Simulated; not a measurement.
# Electron bands of YAl₃

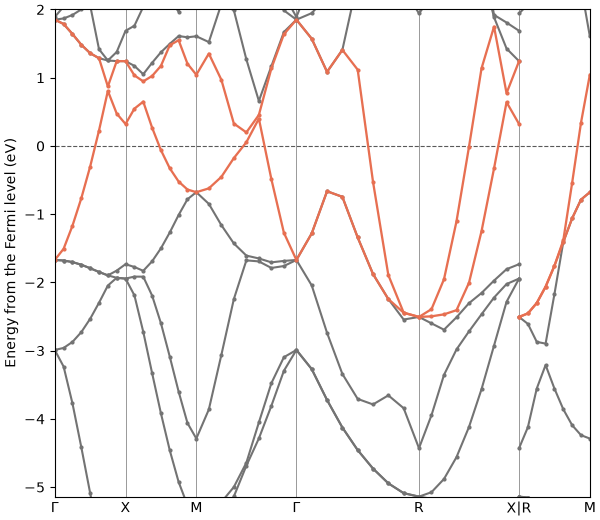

YAl₃ in the cubic space group Pm3̄m, a = 4.240 Å. The plot shows bands calculated with the r²SCAN functional (a plane-wave cutoff of 500 eV and 8 × 8 × 8 k-points). Dots are the computed points. Zero is the Fermi level.

There is no gap: two bands pass through the Fermi level on the path. The lowest of them runs from −2.51 eV at R to 0.81 eV between X and Γ (about 25 % of the way from X). Another, higher up, runs from −2.51 eV at R to 1.85 eV at Γ. Whether YAl₃ takes this structure at room conditions isn't tested here.

The run (SCF, states at listed k-points, bands and DOS, r2SCAN, YAl3, 4 atoms, k-mesh 8×8×8, cutoff 500 eV, dense mesh 12×12×12) took 3.3 s on 4 threads of AMD EPYC 9R14 (Zen 4), shared host.
